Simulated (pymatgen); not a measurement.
# TiB in two crystal structures

TiB is shown here in two structures: cubic F4̄3m with a = 4.202 Å, and orthorhombic Pnma with a = 6.120 Å, b = 3.060 Å and c = 4.560 Å. Both patterns are computed, not measured: kinematic X-ray intensities for Mo Kα₁ radiation (0.7093 Å) from 2° to 35°, with B factors of 1.6 to 2.0 Å² and neutral spherical atoms. Lines under 1 % of the strongest are left out.

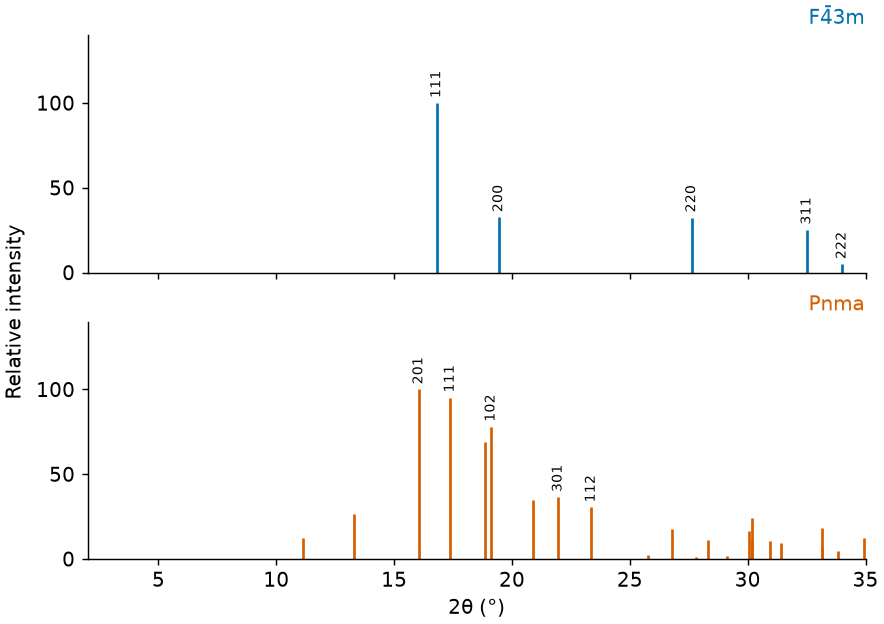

A line at 16.05° (100 %) points to Pnma: F4̄3m has none within 0.6° of it. The F4̄3m form takes 9.3 Å³ an atom, the Pnma form 10.7 Å³. The simulation doesn't tell which of the two is stable.

Measured cost of the runs behind these results (pymatgen, X-ray powder pattern, TiB): 2 runs, 1.5 to 1.7 s each, on 1 thread of Arm Neoverse V1, shared host.
